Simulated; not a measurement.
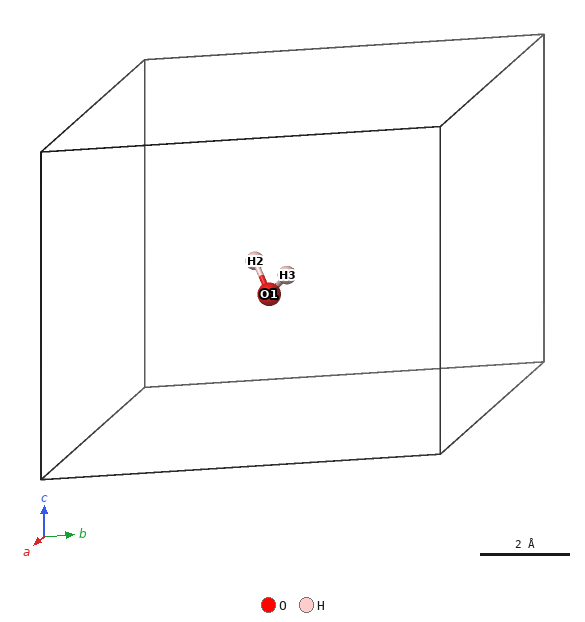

*The input geometry (ball-and-stick view of the cell of the calculation, with the vacuum cut short, seen slightly off an axis; atoms are numbered from 1 in the order of the input).*

Near neighbours in the crystal (not all of them lie inside the picture): O has 2 H at 0.98 to 0.99 Å; H has 1 O at 0.98 to 0.99 Å.

H$_{2}$O: single-point calculation

H$_{2}$O (molecule in a box, 3 atoms in the cell), computed with DFT PBE+D3(BJ), scalar-relativistic, plane waves, PAW, no spin polarisation.

The structure derives from an entry of the Crystallography Open Database. It belongs to a series of runs on one base structure; here: the molecular layer at its places in the relaxed adsorbed structure. Figures and captions count atoms from 1; the log counts them from 0 in places.

### Input
```yaml
crystal:
  lattice:
    - [8.8578477453, 0.0, 0.0]
    - [-4.4289238726, 7.6711211703, 0.0]
    - [0.0, 0.0, 24.3448017988]
  atoms:
    - { symbol: O, position: [0.7154438319, 0.1264502764, 0.6435236108] }
    - { symbol: H, position: [0.6149742907, 0.0612179512, 0.6681341867] }
    - { symbol: H, position: [0.8117535451, 0.1992850276, 0.6686889545] }
basis:
  ecutwfc: 420
kpoints:
  mp_grid: { grid: [2, 2, 1] }
hamiltonian:
  xc: pbe
  dispersion: d3bj
scf:
  occupations: { method: gaussian, width: 0.05 }
output:
  forces: true
  eigenvalues: true
  write_density: true
  volumetric_format: npy
efield:
  axis: 3
  dipole_correction: true
  ramp_width: 0.04
```

Machine: 4 threads of Arm Neoverse V1, 24 GiB of memory available, shared host.

Launched with:
```bash
dft run input.yaml --threads 4 --pin off --max-ram 10240MiB --backend cpu --events-out ev --progress --plain --runs-dir out
```

### Log
```
Engine: dft, aarch64-unknown-linux-gnu
Pseudopotentials: kind: paw
Pseudopotential: O, paw, valence charge 6, recommended cutoff 420 eV (normal), O.paw
Pseudopotential: H, paw, valence charge 1, recommended cutoff 420 eV (normal), H.paw
Functional definition: PBE
  parameter kappa = 0.804
  parameter beta = 0.06672455060314922
  exchange = pbe_x(kappa = kappa, mu = beta*pi^2/3)
  correlation = pbe_c(beta = beta)
Crystal: 3 atoms, lattice volume = 1654.220 Å³
Basis set: ecut = 420 eV, 32307 PW (Γ), exchange–correlation on 120×120×360 points (8 copies of the dense FFT grid, shifted against one another)
Bands: 8, of which v1, the nominal top of the filled ones, is band 4 counted from 1 (3 counted from 0)
Symmetry: 1 space group operations
Space group: P1 (ITA 1), of the structure as read, at distance tolerance 1.2e-4 Å
k-points: 4
Non-local potential: O, projectors of the file, l = 0: 2, l = 1: 2, l = 2: 1
Non-local potential: H, projectors of the file, l = 0: 2, l = 1: 1
PAW form: soft (Blöchl's): semilocal exchange-correlation on the pseudo side does not see the compensation charge
PAW one-centre angular grid: O, 110 points (default); XC on 64 Gauss nodes
PAW one-centre angular grid: H, 110 points (default); XC on 64 Gauss nodes
Initial density: superposition of atomic densities (neutral atoms: chi_scale 0, normalization atom), corrected by the library's trained network
Initial wavefunctions: pseudopotential atomic-orbital guess
Functional: x = pbe(κ = 0.804, μ = 0.2195149727645171), c = pbe(β = 0.06672455060314922)
SCF iter   1: F=—  HF=-599.201685 eV  |F-HF|=—  |Δ(HF+E_count)|=         —  Δρ=2.62e-4  dr2=1.73e-3  ethr=1.77e-3  p=0.341 e·Å  D=3.73e-2 V/Å  ΔV_dip=-0.91 eV  dr2_dipole=5.24e-5  V_vac-E_F(+/−)=3.89/4.80 eV  ⟨swp⟩=8.5  Hψ=376  notcnv=0
efield: sawtooth ramp at fractional position 0.1361 (placed from the atoms, in the widest stretch of the axis that holds none; the zero of the levels goes with the place), width 0.0400; the density the first Hamiltonian is built on has a dipole p = 0.341 e·Å; the dipole correction subtracts the counter field D = 3.73e-2 V/Å, which shifts the + side's vacuum level by -0.91 eV against the − side's; the planar-averaged density in the ramp window peaks in size at 1.5e-7 e/Å³
preconditioner: auto → Resta (q_TF=auto, 1.122 Å⁻¹)  ε∞=1.1  [insulator: Δε(μ)=5.915 eV  Ē_g=9.681 eV  σ=0.050 eV  W_gap=1.00  n_scr=38 (ndim 8)  ℏωp=2.2 eV  f_vac=0.933  D(μ)=0.00/eV (n_scr^D=0)  ε∞_Penn≈1.1  vacuum switching on, ρ_ref=6.8e-3 e/Å³]
SCF iter   2: F=—  HF=-599.202471 eV  |F-HF|=—  |Δ(HF+E_count)|=   7.86e-4  Δρ=2.64e-4  dr2=7.91e-4  ethr=2.16e-5  p=0.356 e·Å  D=3.90e-2 V/Å  ΔV_dip=-0.95 eV  dr2_dipole=2.80e-6  V_vac-E_F(+/−)=3.80/4.75 eV  ⟨swp⟩=3.0  Hψ=102  notcnv=0
SCF iter   3: F=—  HF=-599.202686 eV  |F-HF|=—  |Δ(HF+E_count)|=   2.15e-4  Δρ=6.76e-5  dr2=1.02e-4  ethr=9.89e-6  p=0.359 e·Å  D=3.93e-2 V/Å  ΔV_dip=-0.96 eV  dr2_dipole=3.27e-6  V_vac-E_F(+/−)=3.80/4.76 eV  ⟨swp⟩=2.0  Hψ=46  notcnv=0
SCF iter   4: F=—  HF=-599.202952 eV  |F-HF|=—  |Δ(HF+E_count)|=   2.66e-4  Δρ=2.88e-5  dr2=1.75e-5  ethr=1.27e-6  p=0.364 e·Å  D=3.98e-2 V/Å  ΔV_dip=-0.97 eV  dr2_dipole=4.56e-7  V_vac-E_F(+/−)=3.77/4.74 eV  ⟨swp⟩=3.0  Hψ=58  notcnv=0
SCF iter   5: F=—  HF=-599.203042 eV  |F-HF|=—  |Δ(HF+E_count)|=   9.05e-5  Δρ=1.28e-5  dr2=2.01e-6  ethr=2.19e-7  p=0.366 e·Å  D=4.00e-2 V/Å  ΔV_dip=-0.97 eV  dr2_dipole=2.04e-8  V_vac-E_F(+/−)=3.76/4.73 eV  ⟨swp⟩=2.0  Hψ=52  notcnv=0
SCF iter   6: F=-599.203051 eV  HF=-599.203051 eV  |F-HF|=1.73e-7  |Δ(HF+E_count)|=   8.19e-6  Δρ=1.47e-6  dr2=1.21e-8  ethr=1.25e-9  p=0.366 e·Å  D=4.01e-2 V/Å  ΔV_dip=-0.98 eV  dr2_dipole=7.09e-11  V_vac-E_F(+/−)=3.76/4.73 eV  ⟨swp⟩=12.2  Hψ=295  notcnv=0
SCF 1 converged in 6 iterations: F = -599.203051 eV  dr2 = 1.21e-8
  greatest PAW one-centre occupation: 0.868 electrons in one spin orbital (limit 2), on the O atom at site 0 (counted from 0), in its partial waves of l = 0
SCF converged after 6 iterations
Free energy (F): -599.203051 eV
Harris-Foulkes:  -599.203051 eV  (|F-HF|=1.73e-7)
Internal energy: -599.203051 eV  (E = F + TS)
E sigma→0 (E₀):  -599.203051 eV
Fermi energy:    -4.164907 eV
Dipole field:    D = 0.040058 V/Å  (p = 0.366205 e·Å, saw-weighted, corrected)
Work function:   Φ+ = 3.7590 eV   Φ− = 4.7342 eV
Levels:          The Fermi level and band energies are counted from a zero that moves with the ramp; work functions are not
--- Per-component energies (eV) ---
  E_band       = -108.621804
  E_kinetic    = 201.261863
  E_local      = -1273.068873  (includes V_loc(G=0)·N_el)
  E_nonlocal   = 51.430014
  E_hartree    = 532.266877
  E_xc         = -90.401439
  E_vxc        = -115.449336  (∫ρ·V_xc dr)
  E_paw        = -159.430402  (= ΣΔE_a)
  E_vpaw       = -37.392423  (= ΣTr[D̂ρ^β])
  E_aug_tail   = -0.000029  (compensation charges beyond the density's cutoff)
  E_efield     = 0.007335  (sawtooth field / dipole correction)
  E_vefield    = 0.064294  (∫n·V_field dr)
  E_ewald      = 138.741583
  E_disp       = -0.009980  (pairwise vdW)
  E_smearing   = -0.000000  (= −TS)
  E_closure    = -0.000000  (closes the sum)
  Σ components = -599.203051   (vs F -599.203051, Δ=0.00e0)
--- Forces (eV/Å), atoms counted from 1 ---
  atom   1  O     -0.06538926     0.01608565     0.83276101
  atom   2  H      0.43938810     0.37179358    -0.42315146
  atom   3  H     -0.37402316    -0.38791034    -0.40971699
  max |Σ_I F_I| component: 1.07e-4 eV/Å
--- Band table (eV) ---
  k-point 0: bands = ["-25.0629", "-12.8588", "-9.2601", "-7.1288", "-1.2015", "-0.2001", "0.3146", "0.7610"]
  k-point 1: bands = ["-25.0629", "-12.8589", "-9.2601", "-7.1290", "-0.9765", "0.0606", "0.4127", "0.5057"]
  k-point 2: bands = ["-25.0629", "-12.8589", "-9.2601", "-7.1289", "-0.9526", "-0.0195", "0.4103", "0.4944"]
  k-point 3: bands = ["-25.0629", "-12.8589", "-9.2601", "-7.1292", "-0.9992", "0.1508", "0.4135", "0.5363"]
```

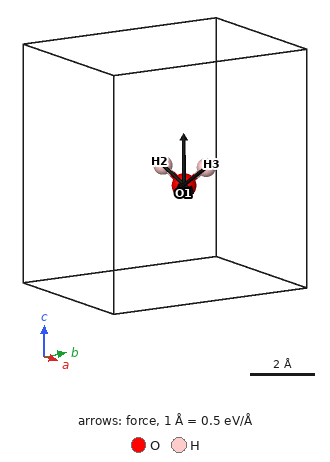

*Forces on the atoms as black arrows (ball-and-stick view of the cell of the calculation, with the vacuum cut short, seen slightly off an axis; atoms are numbered from 1 in the order of the input).*

The largest act on O1 (0.84 eV/Å); H2 (0.71 eV/Å); H3 (0.68 eV/Å). The geometry is not a stationary point of this energy.

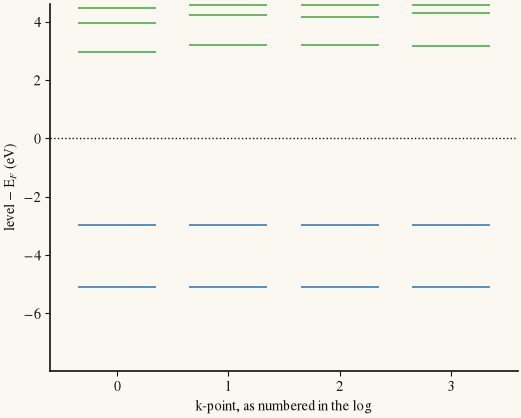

*Kohn–Sham levels near the Fermi level (dotted) at the few k-points that the log prints; levels within 0.02 eV of each other stand side by side.*

Among these points the highest filled and lowest empty levels are 5.93 eV apart, which is the gap on the mesh.

### Key numbers

```csv
quantity,value
outcome,converged
electrons treated,8
free energy,−599.2031 eV
Fermi energy,−4.165 eV
gap on the k-point mesh,5.93 eV
largest force (length of the vector),0.835 eV/Å
wall time,2.4 s (CPU time 8.9 s)
peak memory,1.1 GiB
```
